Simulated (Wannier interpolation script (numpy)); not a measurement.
# HfRu: spin Hall effect against filling

HfRu (space group Pm3̄m, No. 221); a = 3.233 Å. The sum runs over 76 × 76 × 76 k-points of a Wannier model, built from a PBE run with spin–orbit coupling in the unnamed code on 4 × 4 × 4 points, with Fermi occupations at 300 K. The component σ^z_xy gives the flow along x of spin along z when the field points along y; the unit is (ħ/e) S/cm, and numbers given in ħ/2e are twice as large. In this cubic crystal one number holds for every such set of perpendicular axes, up to the sign.

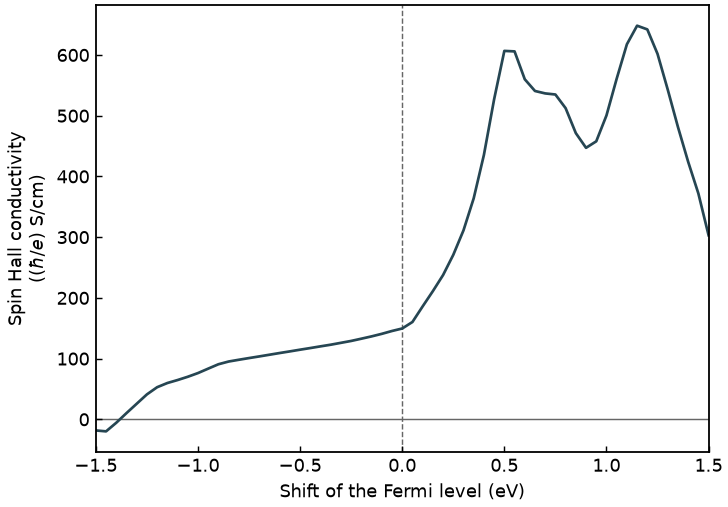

At the Fermi level the spin Hall conductivity is 150 (ħ/e) S/cm. It is sensitive to the filling: within 0.1 eV to either side it ranges from 141 to 186 (ħ/e) S/cm. The sign changes at about −1.40 eV. The curve lies farthest from zero at +1.15 eV, with 648 (ħ/e) S/cm. Other potentials or Wannier functions can move such values by a tenth or more. Small kinks in the curve can come from the finite mesh. The bands are held fixed while the Fermi level moves. The sum holds the intrinsic contribution only, without scattering.

Values given without a source come from calculations.

Measured cost: 49 s on 2 threads of Arm Neoverse V2, shared host (Wannier interpolation script, sums over meshes up to 76×76×76, PBE, spin-orbit, HfRu, 2 atoms, k-mesh 4×4×4, cutoff 910 eV). The earlier runs whose files it reads are not counted.
